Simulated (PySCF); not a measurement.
# CdGe (triplet): edits of the settings

A base run and a few variants of its settings.

Program: PySCF 2.14.0. Level of theory: method and basis as typed in the scripts. These are calculated values, not measurements.

2 further runs of the same task are left out: 1 for a known fault of the program, 1 that didn't finish.

## (1) Where the work starts

CdGe (triplet): 2 atoms, charge 0, spin multiplicity 3.

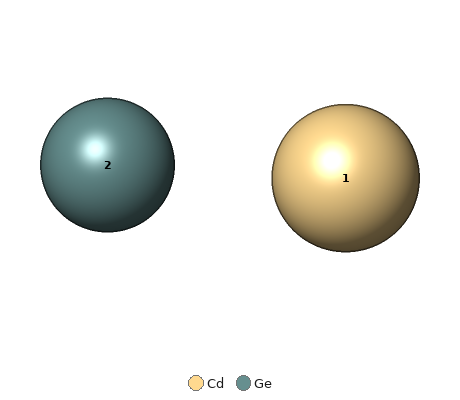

As it starts; cadmium orange, germanium teal; atoms are numbered from 1 in the order of the file.

## (2) The base run

File input.py:

```python
from pyscf import gto, dft
from pyscf.geomopt.geometric_solver import optimize

mol = gto.M(
    atom='Cd 0 0 0; Ge 0 0 2.56',
    basis='lanl2dz',
    ecp={'Cd': 'lanl2dz', 'Ge': 'lanl2dz'},
    charge=0,
    spin=2,
    symmetry=True,
    verbose=4,
)
mf = dft.UKS(mol, xc='b3lyp')
mf.kernel()
g = mf.nuc_grad_method()
g.grid_response = True
mol_eq = optimize(g.as_scanner(), maxsteps=30)
print('optimised geometry (angstrom)')
print(mol_eq.tostring('raw'))
print('orbital energies (hartree):', [e[max(0, n-3):n+3].round(4) for e, n in zip(mf.mo_energy, mol.nelec)])
```

Launch:

```console
OMP_NUM_THREADS=1 python input.py
```

The log of this run is left out.

In short: at the starting geometry E(SCF) = -51.777943 Eh, 10 cycles, ⟨S²⟩ = 2.015, optimised bond 2.837 Å in 6 steps; the optimisation lowers the energy by 0.131 eV.

The triplet is typed in the script; nothing here shows that it is the ground state.

## (3) Pbe0

Edit 1 changes functional: b3lyp → pbe0.

input.py: that of step 2 with these lines changed.

```diff
@@ -12,3 +12,3 @@
 )
-mf = dft.UKS(mol, xc='b3lyp')
+mf = dft.UKS(mol, xc='pbe0')
 mf.kernel()
```

Launch:

```console
OMP_NUM_THREADS=1 python input.py
```

Standard output:

```text
[lines on the frontier levels of each cycle are left out]
PySCF version 2.14.0

[INPUT] verbose = 4
[INPUT] num. atoms = 2
[INPUT] num. electrons = 16
[INPUT] charge = 0
[INPUT] spin (= nelec alpha-beta = 2S) = 2
[INPUT] symmetry True subgroup None
[INPUT] Mole.unit = angstrom
[INPUT] Symbol           X                Y                Z      unit          X                Y                Z       unit  Magmom
[INPUT]  1 Cd     0.000000000000   0.000000000000   0.000000000000 AA    0.000000000000   0.000000000000   0.000000000000 Bohr   0.0
[INPUT]  2 Ge     0.000000000000   0.000000000000   2.560000000000 AA    0.000000000000   0.000000000000   4.837698878887 Bohr   0.0

nuclear repulsion = 9.92207270475
point group symmetry = Coov
symmetry origin: [0.         0.         1.93507955]
symmetry axis x: [1. 0. 0.]
symmetry axis y: [0. 1. 0.]
symmetry axis z: [0. 0. 1.]
num. orbitals of irrep A1 = 10
num. orbitals of irrep E1x = 6
num. orbitals of irrep E1y = 6
num. orbitals of irrep E2x = 2
num. orbitals of irrep E2y = 2
number of shells = 10
number of NR pGTOs = 44
number of NR cGTOs = 26
basis = lanl2dz
ecp = {'Cd': 'lanl2dz', 'Ge': 'lanl2dz'}

******** <class 'pyscf.dft.uks_symm.SymAdaptedUKS'> ********
method = SymAdaptedUKS
initial guess = minao
damping factor = 0
level_shift factor = 0
DIIS = <class 'pyscf.scf.diis.CDIIS'>
diis_start_cycle = 1
diis_space = 8
diis_damp = 0
SCF conv_tol = 1e-09
SCF conv_tol_grad = None
SCF max_cycles = 50
direct_scf = True
direct_scf_tol = 1e-13
number electrons alpha = 9  beta = 7
XC library pyscf.dft.libxc version 7.0.0
    S. Lehtola, C. Steigemann, M. J.T. Oliveira, and M. A.L. Marques.,  SoftwareX 7, 1–5 (2018)
XC functionals = pbe0
    C. Adamo and V. Barone.,  J. Chem. Phys. 110, 6158 (1999)
    M. Ernzerhof and G. E. Scuseria.,  J. Chem. Phys. 110, 5029 (1999)
radial grids:
    Treutler-Ahlrichs [JCP 102, 346 (1995); DOI:10.1063/1.469408] (M4) radial grids

becke partition: Becke, JCP 88, 2547 (1988); DOI:10.1063/1.454033
pruning grids: <function nwchem_prune>
grids dens level: 3
symmetrized grids: True
atomic radii adjust function: <function treutler_atomic_radii_adjust>
small_rho_cutoff = 0
Freeze 0 electrons in irreps []
    16 free electrons in irreps A1 E1x E1y E2x E2y
Set gradient conv threshold to 3.16228e-05
tot grids = 43032
init E= -37.9008751669263

cycle= 1 E= -51.1992165306315  delta_E= -13.3  |g|= 0.96  |ddm|= 2.87
cycle= 2 E= -51.5163292330564  delta_E= -0.317  |g|= 0.456  |ddm|= 1.51
cycle= 3 E= -51.6620206929263  delta_E= -0.146  |g|= 0.118  |ddm|= 0.724
cycle= 4 E= -51.6839146747739  delta_E= -0.0219  |g|= 0.0251  |ddm|= 0.264
cycle= 5 E= -51.6853074417968  delta_E= -0.00139  |g|= 0.0038  |ddm|= 0.0647
cycle= 6 E= -51.685440261161  delta_E= -0.000133  |g|= 0.00225  |ddm|= 0.025
cycle= 7 E= -51.6855036671535  delta_E= -6.34e-05  |g|= 0.00126  |ddm|= 0.0214
cycle= 8 E= -51.685525401389  delta_E= -2.17e-05  |g|= 0.000319  |ddm|= 0.0178
cycle= 9 E= -51.6855263598619  delta_E= -9.58e-07  |g|= 3.16e-05  |ddm|= 0.00404
cycle= 10 E= -51.685526363161  delta_E= -3.3e-09  |g|= 2.9e-06  |ddm|= 0.000206
cycle= 11 E= -51.6855263632003  delta_E= -3.93e-11  |g|= 6.5e-07  |ddm|= 2.34e-05
Extra cycle  E= -51.6855263632007  delta_E= -4.19e-13  |g|= 3.48e-07  |ddm|= 1.4e-06
converged SCF energy = -51.6855263632007  <S^2> = 2.0350626  2S+1 = 3.0232847
Create scanner for <class 'pyscf.grad.uks.Gradients'>
Create scanner for <class 'pyscf.dft.uks_symm.SymAdaptedUKS'>
input.py

Current date and time:

#|     Arguments passed to driver run_optimizer():      |#
logIni                    <dir>
maxiter                   30
----------------------------------------------------------
Custom engine selected.
Bonds will be generated from interatomic distances less than 1.20 times sum of covalent radii
6 internal coordinates being used (instead of 6 Cartesians)
Internal coordinate system (atoms numbered from 1):
Distance 1-2
Translation-X 1-2
Translation-Y 1-2
Translation-Z 1-2
Rotation-A 1-2
Rotation-B 1-2
Rotation-C 1-2
> ===== Optimization Info: ====
> Job type: Energy minimization
> Maximum number of optimization cycles: 30
> Initial / maximum trust radius (Angstrom): 0.100 / 0.300
> Convergence Criteria:
> Will converge when all 5 criteria are reached:
>  |Delta-E| < 1.00e-06
>  RMS-Grad  < 3.00e-04
>  Max-Grad  < 4.50e-04
>  RMS-Disp  < 1.20e-03
>  Max-Disp  < 1.80e-03
> === End Optimization Info ===

Geometry optimization cycle 1
Cartesian coordinates (Angstrom)
 Atom        New coordinates             dX        dY        dZ
  Cd   0.000000   0.000000   0.000000    0.000000  0.000000  0.000000
  Ge   0.000000   0.000000   2.560000    0.000000  0.000000  0.000000

WARN: Mole.unit (angstrom) is changed to Bohr

New geometry
   1 Cd     0.000000000000   0.000000000000   0.000000000000 AA    0.000000000000   0.000000000000   0.000000000000 Bohr
   2 Ge     0.000000000000   0.000000000000   2.560000000000 AA    0.000000000000   0.000000000000   4.837698878887 Bohr

******** <class 'pyscf.scf.hf.SymAdaptedUKS_Scanner'> ********
method = SymAdaptedUKS_Scanner
initial guess = minao
damping factor = 0
level_shift factor = 0
DIIS = <class 'pyscf.scf.diis.CDIIS'>
diis_start_cycle = 1
diis_space = 8
diis_damp = 0
SCF conv_tol = 1e-09
SCF conv_tol_grad = None
SCF max_cycles = 50
direct_scf = True
direct_scf_tol = 1e-13
number electrons alpha = 9  beta = 7
XC library pyscf.dft.libxc version 7.0.0
    S. Lehtola, C. Steigemann, M. J.T. Oliveira, and M. A.L. Marques.,  SoftwareX 7, 1–5 (2018)
XC functionals = pbe0
    C. Adamo and V. Barone.,  J. Chem. Phys. 110, 6158 (1999)
    M. Ernzerhof and G. E. Scuseria.,  J. Chem. Phys. 110, 5029 (1999)
radial grids:
    Treutler-Ahlrichs [JCP 102, 346 (1995); DOI:10.1063/1.469408] (M4) radial grids

becke partition: Becke, JCP 88, 2547 (1988); DOI:10.1063/1.454033
pruning grids: <function nwchem_prune>
grids dens level: 3
symmetrized grids: True
atomic radii adjust function: <function treutler_atomic_radii_adjust>
small_rho_cutoff = 0
Freeze 0 electrons in irreps []
    16 free electrons in irreps A1 E1x E1y E2x E2y
Set gradient conv threshold to 3.16228e-05
tot grids = 43032
init E= -51.6855263632007
cycle= 1 E= -51.6855263632007  delta_E= 7.11e-15  |g|= 4.01e-07  |ddm|= 8.32e-07
Extra cycle  E= -51.6855263632006  delta_E= 4.97e-14  |g|= 4.26e-07  |ddm|= 9.93e-07
converged SCF energy = -51.6855263632006  <S^2> = 2.0350625  2S+1 = 3.0232846

******** <class 'pyscf.grad.rhf.Gradients_Scanner'> for <class 'pyscf.scf.hf.SymAdaptedUKS_Scanner'> ********
unit = Eh/Bohr
grid_response = True
--------------- SymAdaptedUKS_Scanner gradients ---------------
         x                y                z
0 Cd     0.0000000000     0.0000000000     0.0187152106
[... 171 lines left out ...]
grids dens level: 3
symmetrized grids: True
atomic radii adjust function: <function treutler_atomic_radii_adjust>
small_rho_cutoff = 0
Freeze 0 electrons in irreps []
    16 free electrons in irreps A1 E1x E1y E2x E2y
Set gradient conv threshold to 3.16228e-05
tot grids = 43032
init E= -51.6861529629283
cycle= 1 E= -51.6886648308326  delta_E= -0.00251  |g|= 0.00157  |ddm|= 0.0107
cycle= 2 E= -51.6886662338275  delta_E= -1.4e-06  |g|= 0.00125  |ddm|= 0.0053
cycle= 3 E= -51.6886679914637  delta_E= -1.76e-06  |g|= 0.000314  |ddm|= 0.00273
cycle= 4 E= -51.6886681548076  delta_E= -1.63e-07  |g|= 4.91e-05  |ddm|= 0.000679
cycle= 5 E= -51.6886681636442  delta_E= -8.84e-09  |g|= 1.84e-05  |ddm|= 0.000207
cycle= 6 E= -51.6886681650391  delta_E= -1.39e-09  |g|= 7.58e-06  |ddm|= 6.97e-05
cycle= 7 E= -51.6886681655209  delta_E= -4.82e-10  |g|= 4.12e-06  |ddm|= 4.77e-05
Extra cycle  E= -51.6886681656529  delta_E= -1.32e-10  |g|= 2.88e-06  |ddm|= 2.12e-05
converged SCF energy = -51.6886681656529  <S^2> = 2.033499  2S+1 = 3.0222501

******** <class 'pyscf.grad.rhf.Gradients_Scanner'> for <class 'pyscf.scf.hf.SymAdaptedUKS_Scanner'> ********
unit = Eh/Bohr
grid_response = True
--------------- SymAdaptedUKS_Scanner gradients ---------------
         x                y                z
0 Cd     0.0000000000     0.0000000000     0.0002650526
1 Ge     0.0000000000     0.0000000000    -0.0002650526
----------------------------------------------
cycle 4: E = -51.6886681657  dE = -4.39139e-05  norm(grad) = 0.000374841
Step    3 : Displace = 1.171e-02/1.171e-02 (rms/max) Trust = 2.000e-01 (+) Grad = 2.651e-04/2.651e-04 (rms/max) E (change) = -51.6886681657 (-4.391e-05) Quality = 1.138
Hessian Eigenvalues: 3.33915e-02 5.00000e-02 5.00000e-02 ... 5.00000e-02 5.00000e-02 5.00000e-02

Geometry optimization cycle 5
Cartesian coordinates (Angstrom)
 Atom        New coordinates             dX        dY        dZ
  Cd  -0.000000   0.000000  -0.102230   -0.000000  0.000000 -0.002100
  Ge  -0.000000   0.000000   2.662230   -0.000000  0.000000  0.002100
New geometry
   1 Cd     0.000000000000   0.000000000000  -0.102229714413 AA    0.000000000000   0.000000000000  -0.193186162034 Bohr
   2 Ge     0.000000000000   0.000000000000   2.662229714413 AA    0.000000000000   0.000000000000   5.030885040920 Bohr

******** <class 'pyscf.scf.hf.SymAdaptedUKS_Scanner'> ********
method = SymAdaptedUKS_Scanner
initial guess = minao
damping factor = 0
level_shift factor = 0
DIIS = <class 'pyscf.scf.diis.CDIIS'>
diis_start_cycle = 1
diis_space = 8
diis_damp = 0
SCF conv_tol = 1e-09
SCF conv_tol_grad = None
SCF max_cycles = 50
direct_scf = True
direct_scf_tol = 1e-13
number electrons alpha = 9  beta = 7
XC library pyscf.dft.libxc version 7.0.0
    S. Lehtola, C. Steigemann, M. J.T. Oliveira, and M. A.L. Marques.,  SoftwareX 7, 1–5 (2018)
XC functionals = pbe0
    C. Adamo and V. Barone.,  J. Chem. Phys. 110, 6158 (1999)
    M. Ernzerhof and G. E. Scuseria.,  J. Chem. Phys. 110, 5029 (1999)
radial grids:
    Treutler-Ahlrichs [JCP 102, 346 (1995); DOI:10.1063/1.469408] (M4) radial grids

becke partition: Becke, JCP 88, 2547 (1988); DOI:10.1063/1.454033
pruning grids: <function nwchem_prune>
grids dens level: 3
symmetrized grids: True
atomic radii adjust function: <function treutler_atomic_radii_adjust>
small_rho_cutoff = 0
Freeze 0 electrons in irreps []
    16 free electrons in irreps A1 E1x E1y E2x E2y
Set gradient conv threshold to 3.16228e-05
tot grids = 43032
init E= -51.6882294530349
cycle= 1 E= -51.6886691699242  delta_E= -0.00044  |g|= 0.000278  |ddm|= 0.00189
cycle= 2 E= -51.6886692123388  delta_E= -4.24e-08  |g|= 0.000224  |ddm|= 0.000944
cycle= 3 E= -51.6886692697718  delta_E= -5.74e-08  |g|= 5.62e-05  |ddm|= 0.000492
cycle= 4 E= -51.6886692750441  delta_E= -5.27e-09  |g|= 8.9e-06  |ddm|= 0.000121
cycle= 5 E= -51.6886692753703  delta_E= -3.26e-10  |g|= 3.78e-06  |ddm|= 3.91e-05
Extra cycle  E= -51.6886692754177  delta_E= -4.73e-11  |g|= 3.75e-06  |ddm|= 1.78e-05
converged SCF energy = -51.6886692754177  <S^2> = 2.0334133  2S+1 = 3.0221935

******** <class 'pyscf.grad.rhf.Gradients_Scanner'> for <class 'pyscf.scf.hf.SymAdaptedUKS_Scanner'> ********
unit = Eh/Bohr
grid_response = True
--------------- SymAdaptedUKS_Scanner gradients ---------------
         x                y                z
0 Cd     0.0000000000     0.0000000000     0.0000150697
1 Ge     0.0000000000     0.0000000000    -0.0000150697
----------------------------------------------
cycle 5: E = -51.6886692754  dE = -1.10976e-06  norm(grad) = 2.13118e-05
Step    4 : Displace = 2.100e-03/2.100e-03 (rms/max) Trust = 2.828e-01 (+) Grad = 1.507e-05/1.507e-05 (rms/max) E (change) = -51.6886692754 (-1.110e-06) Quality = 1.055
Hessian Eigenvalues: 3.14930e-02 5.00000e-02 5.00000e-02 ... 5.00000e-02 5.00000e-02 5.00000e-02

Geometry optimization cycle 6
Cartesian coordinates (Angstrom)
 Atom        New coordinates             dX        dY        dZ
  Cd  -0.000000   0.000000  -0.102356   -0.000000  0.000000 -0.000127
  Ge  -0.000000   0.000000   2.662356   -0.000000  0.000000  0.000127
New geometry
   1 Cd     0.000000000000   0.000000000000  -0.102356322861 AA    0.000000000000   0.000000000000  -0.193425417326 Bohr
   2 Ge     0.000000000000   0.000000000000   2.662356322861 AA    0.000000000000   0.000000000000   5.031124296212 Bohr

******** <class 'pyscf.scf.hf.SymAdaptedUKS_Scanner'> ********
method = SymAdaptedUKS_Scanner
initial guess = minao
damping factor = 0
level_shift factor = 0
DIIS = <class 'pyscf.scf.diis.CDIIS'>
diis_start_cycle = 1
diis_space = 8
diis_damp = 0
SCF conv_tol = 1e-09
SCF conv_tol_grad = None
SCF max_cycles = 50
direct_scf = True
direct_scf_tol = 1e-13
number electrons alpha = 9  beta = 7
XC library pyscf.dft.libxc version 7.0.0
    S. Lehtola, C. Steigemann, M. J.T. Oliveira, and M. A.L. Marques.,  SoftwareX 7, 1–5 (2018)
XC functionals = pbe0
    C. Adamo and V. Barone.,  J. Chem. Phys. 110, 6158 (1999)
    M. Ernzerhof and G. E. Scuseria.,  J. Chem. Phys. 110, 5029 (1999)
radial grids:
    Treutler-Ahlrichs [JCP 102, 346 (1995); DOI:10.1063/1.469408] (M4) radial grids

becke partition: Becke, JCP 88, 2547 (1988); DOI:10.1063/1.454033
pruning grids: <function nwchem_prune>
grids dens level: 3
symmetrized grids: True
atomic radii adjust function: <function treutler_atomic_radii_adjust>
small_rho_cutoff = 0
Freeze 0 electrons in irreps []
    16 free electrons in irreps A1 E1x E1y E2x E2y
Set gradient conv threshold to 3.16228e-05
tot grids = 43032
init E= -51.6886428817839
cycle= 1 E= -51.6886692786515  delta_E= -2.64e-05  |g|= 1.96e-05  |ddm|= 0.000123
cycle= 2 E= -51.6886692786889  delta_E= -3.75e-11  |g|= 1.88e-05  |ddm|= 7.31e-05
Extra cycle  E= -51.6886692783211  delta_E= 3.68e-10  |g|= 2.41e-05  |ddm|= 8.29e-05
converged SCF energy = -51.6886692783211  <S^2> = 2.0333996  2S+1 = 3.0221843

******** <class 'pyscf.grad.rhf.Gradients_Scanner'> for <class 'pyscf.scf.hf.SymAdaptedUKS_Scanner'> ********
unit = Eh/Bohr
grid_response = True
--------------- SymAdaptedUKS_Scanner gradients ---------------
         x                y                z
0 Cd     0.0000000000     0.0000000000     0.0000016445
1 Ge     0.0000000000     0.0000000000    -0.0000016445
----------------------------------------------
cycle 6: E = -51.6886692783  dE = -2.90344e-09  norm(grad) = 2.32571e-06
Step    5 : Displace = 1.266e-04/1.266e-04 (rms/max) Trust = 3.000e-01 (+) Grad = 1.645e-06/1.645e-06 (rms/max) E (change) = -51.6886692783 (-2.903e-09) Quality = 0.805
Hessian Eigenvalues: 3.14930e-02 5.00000e-02 5.00000e-02 ... 5.00000e-02 5.00000e-02 5.00000e-02
Converged! =D

    #| If this code has benefited your research, please support us by citing: |#
    #| Wang, L.-P.; Song, C.C. (2016) "Geometry optimization made simple with |#
    #| translation and rotation coordinates", J. Chem, Phys. 144, 214108.     |#
    #|                                     |#
optimised geometry (angstrom)
Cd          0.00000000        0.00000000       -0.10235632
Ge          0.00000000        0.00000000        2.66235632
orbital energies (hartree): [array([-0.2627, -0.191 , -0.191 , -0.105 , -0.0219, -0.0219]), array([-0.6627, -0.412 , -0.245 , -0.0901, -0.0771, -0.0771])]
```

It took 16 s on 1 thread of Intel Xeon Platinum 8488C, shared host.

Result: at the starting geometry E(SCF) = -51.685526 Eh, 11 cycles, ⟨S²⟩ = 2.035, optimised bond 2.765 Å in 6 steps; the optimisation lowers the energy by 0.086 eV.

The steps of the relaxation:

| step | energy from step 1 (hartree) |
| --- | --- |
| 1 | 0.000000 |
| 2 | -0.002707 |
| 3 | -0.003098 |
| 4 | -0.003142 |
| 5 | -0.003143 |
| 6 | -0.003143 |

The bond:

| bond | before (Å) | after (Å) | change (Å) |
| --- | --- | --- | --- |
| Cd1–Ge2 | 2.560 | 2.765 | +0.205 |

(Part 1 of 3 ends here.)
